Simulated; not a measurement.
Single-point calculation of CaMg

The run: single-point calculation of CaMg (2 atoms in the cell). Method and program: DFT PBEsol, scalar-relativistic, plane waves, PAW, no spin polarisation.

The structure derives from a Materials Project entry. Figures and captions count atoms from 1; the log counts them from 0 in places.

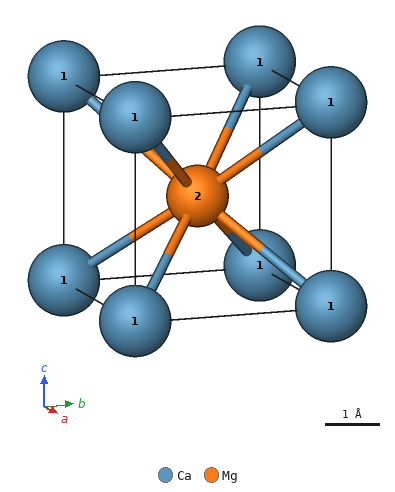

Fig. 1: The input geometry (ball-and-stick view of the cell of the calculation, set on other vectors, seen slightly off an axis; atoms are numbered from 1 in the order of the input).

## The input
```yaml
crystal:
  lattice:
    - [3.8912026265, 0.0, 0.0]
    - [0.0, 3.8912026265, 0.0]
    - [0.0, 0.0, 3.8912026265]
  atoms:
    - { symbol: Ca, position: [0.0086551396, 0.0, 0.0] }
    - { symbol: Mg, position: [0.4857280113, 0.5, 0.5] }
basis:
  ecutwfc: 520.0
kpoints:
  mp_grid: { grid: [12, 12, 12] }
hamiltonian:
  xc: pbesol
scf:
  occupations: { method: gaussian, width: 0.15 }
output:
  forces: true
  stress: true
  eigenvalues: true
```

Machine: 1 thread of Arm Neoverse V1, 24 GiB of memory available, shared host.

Run as:
```bash
dft run input.yaml --threads 1 --pin off --max-ram 2048MiB --backend cpu --events-out ev --progress --plain --runs-dir out
```

## Output
```
Engine: dft, aarch64-unknown-linux-gnu
Pseudopotentials: kind: paw
Pseudopotential: Ca, paw, valence charge 10, recommended cutoff 420 eV (normal), Ca.paw
Pseudopotential: Mg, paw, valence charge 10, recommended cutoff 420 eV (normal), Mg.paw
Functional definition: PBEsol
  exchange = pbesol_x
  correlation = pbesol_c
Crystal: 2 atoms, lattice volume = 58.918 Å³
Basis set: ecut = 520 eV, 1575 PW (Γ), exchange–correlation on 60×60×60 points (8 copies of the dense FFT grid, shifted against one another)
Bands: 14, of which v1, the nominal top of the filled ones, is band 10 counted from 1 (9 counted from 0)
Symmetry: 8 space group operations
Space group: P4mm (ITA 99), of the structure as read, at distance tolerance 3.9e-5 Å
k-points: 196 of 1728 (time reversal used)
Non-local potential: Ca, projectors of the file, l = 0: 3, l = 1: 2, l = 2: 2
Non-local potential: Mg, projectors of the file, l = 0: 3, l = 1: 2, l = 2: 1
PAW form: soft (Blöchl's): semilocal exchange-correlation on the pseudo side does not see the compensation charge
PAW frozen core: Ca, regenerated for the run's functional, and the local potential with it (the file was generated under x = pbe(κ = 0.804, μ = 0.2195149727645171), c = pbe(β = 0.06672455060314922))
PAW frozen core: Mg, regenerated for the run's functional, and the local potential with it (the file was generated under x = pbe(κ = 0.804, μ = 0.2195149727645171), c = pbe(β = 0.06672455060314922))
PAW one-centre angular grid: Ca, 110 points (default); XC on 64 Gauss nodes
PAW one-centre angular grid: Mg, 110 points (default); XC on 64 Gauss nodes
Initial density: superposition of atomic densities (neutral atoms: chi_scale 0, normalization atom), corrected by the library's trained network
Initial wavefunctions: pseudopotential atomic-orbital guess
Functional: x = pbesol(κ = 0.804, μ = 0.12345679012345678), c = pbesol(β = 0.046)
SCF iter   1: F=—  HF=-3705.960120 eV  |F-HF|=—  |Δ(HF+E_count)|=         —  Δρ=1.97e-3  dr2=2.09e-3  ethr=1.77e-3  ⟨swp⟩=5.8  Hψ=16581  notcnv=0
preconditioner: auto → none  [metal: Δε(μ)=0.014 eV  Ē_g=4.009 eV  σ=0.150 eV  W_gap=0.05  n_scr=6 (ndim 8)  ℏωp=9.7 eV  f_vac=0.000  D(μ)=1.63/eV (n_scr^D=6)  sad-step TF]
SCF iter   2: F=—  HF=-3705.959355 eV  |F-HF|=—  |Δ(HF+E_count)|=   7.65e-4  Δρ=9.29e-4  dr2=4.63e-4  ethr=1.04e-5  ⟨swp⟩=2.4  Hψ=6112  notcnv=0
SCF iter   3: F=—  HF=-3705.959149 eV  |F-HF|=—  |Δ(HF+E_count)|=   2.06e-4  Δρ=1.70e-4  dr2=9.90e-6  ethr=2.32e-6  ⟨swp⟩=2.0  Hψ=4738  notcnv=0
SCF iter   4: F=—  HF=-3705.959134 eV  |F-HF|=—  |Δ(HF+E_count)|=   1.53e-5  Δρ=6.67e-5  dr2=2.91e-6  ethr=4.95e-8  ⟨swp⟩=2.0  Hψ=4761  notcnv=0
iter 5 did not close the SCF: its close was put off for the readings that it lacked (scf_convergence_deferred on its scf_iter line)
SCF iter   5: F=-3705.959132 eV  HF=-3705.959132 eV  |F-HF|=5.41e-8  |Δ(HF+E_count)|=   1.51e-6  Δρ=1.41e-5  dr2=5.37e-8  ethr=1.45e-8  ⟨swp⟩=2.3  Hψ=4336  notcnv=0
SCF iter   6: F=-3705.959132 eV  HF=-3705.959132 eV  |F-HF|=5.99e-9  |Δ(HF+E_count)|=   3.32e-8  Δρ=3.90e-6  dr2=7.08e-9  ethr=2.68e-10  ⟨swp⟩=3.3  Hψ=10869  notcnv=0
SCF 1 converged in 6 iterations: F = -3705.959132 eV  dr2 = 7.08e-9
  greatest PAW one-centre occupation: 1.000 electrons in one spin orbital (limit 2), on the Mg atom at site 1 (counted from 0), in its partial waves of l = 0
SCF converged after 6 iterations
Free energy (F): -3705.959132 eV
Harris-Foulkes:  -3705.959132 eV  (|F-HF|=5.99e-9)
Internal energy: -3705.940683 eV  (E = F + TS)
E sigma→0 (E₀):  -3705.949908 eV
Entropy (-TS):   -0.018449 eV (-9.225 meV/atom)
Fermi energy:    5.656217 eV
--- Per-component energies (eV) ---
  E_band       = -515.104879
  E_kinetic    = 351.733747
  E_local      = -2452.784713  (includes V_loc(G=0)·N_el)
  E_nonlocal   = 161.380168
  E_hartree    = 860.950186
  E_xc         = -162.934410
  E_vxc        = -205.427964  (∫ρ·V_xc dr)
  E_paw        = -1118.148348  (= ΣΔE_a)
  E_vpaw       = -91.906116  (= ΣTr[D̂ρ^β])
  E_aug_tail   = -0.000005  (compensation charges beyond the density's cutoff)
  E_ewald      = -1346.314965
  E_core_change = 0.177657  (= ΣΔE_core)
  E_smearing   = -0.018449  (= −TS)
  E_closure    = 0.000000  (closes the sum)
  Σ components = -3705.959132   (vs F -3705.959132, Δ=0.00e0)
--- Forces (eV/Å), atoms counted from 1 ---
  atom   1  Ca    -0.22477994    -0.00000000     0.00000000
  atom   2  Mg     0.22479598     0.00000000     0.00000000
  max |Σ_I F_I| component: 1.60e-5 eV/Å
--- Stress (GPa, compression-positive) ---
        0.729936      -0.000000       0.000000
       -0.000000       0.817054       0.000000
        0.000000       0.000000       0.817054
  P = ⅓ Tr σ = 0.7880 GPa (7.880 kbar)
--- Band table (eV; the first three rows and the last of 196) ---
  k-point 0: bands = ["-69.7362", "-36.6783", "-36.6783", "-36.6781", "-35.5219", "-16.5843", "-16.5843", "-16.5843", "0.3901", "6.6498", "6.6499", "9.6248", "9.6248", "9.6397"]
  k-point 1: bands = ["-69.7362", "-36.6784", "-36.6783", "-36.6781", "-35.5215", "-16.5903", "-16.5838", "-16.5838", "0.4661", "6.5367", "6.6914", "9.2659", "9.2743", "9.6543"]
  k-point 2: bands = ["-69.7361", "-36.6787", "-36.6783", "-36.6781", "-35.5205", "-16.6066", "-16.5824", "-16.5824", "0.6917", "6.1440", "6.8113", "8.8512", "8.8607", "9.4967"]
  k-point 195: bands = ["-69.7360", "-36.6795", "-36.6795", "-36.6793", "-35.5062", "-16.6506", "-16.6506", "-16.6506", "5.3132", "5.3205", "5.3205", "7.2996", "8.5017", "8.5017"]
```

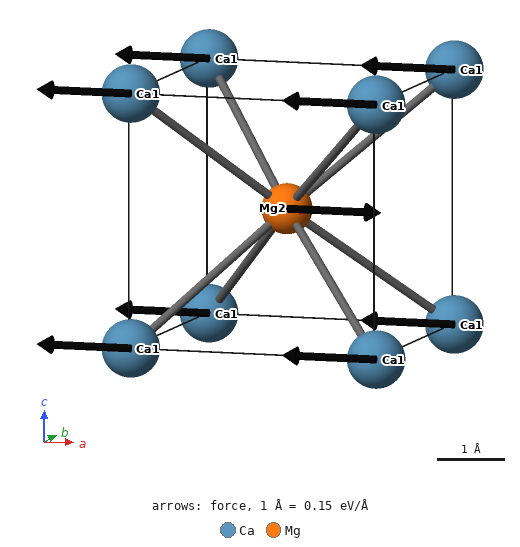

Fig. 2: Forces on the atoms as black arrows (ball-and-stick view of the cell of the calculation, seen slightly off an axis; atoms are numbered from 1 in the order of the input). The largest act on Mg2 (0.22 eV/Å); Ca1 (0.22 eV/Å). The geometry is not a stationary point of this energy.

## Key numbers

```json
{"quantity": "outcome", "value": "converged"}
{"quantity": "space group (tolerance 0.01 Å)", "value": "P4mm (99)"}
{"quantity": "electrons treated", "value": "20"}
{"quantity": "free energy", "value": "−3705.9591 eV"}
{"quantity": "Fermi energy", "value": "5.656 eV"}
{"quantity": "gap on the k-point mesh", "value": "none (metallic)"}
{"quantity": "pressure", "value": "0.79 GPa"}
{"quantity": "largest force (length of the vector)", "value": "0.225 eV/Å"}
{"quantity": "wall time", "value": "18 s"}
{"quantity": "peak memory", "value": "0.5 GiB"}
```
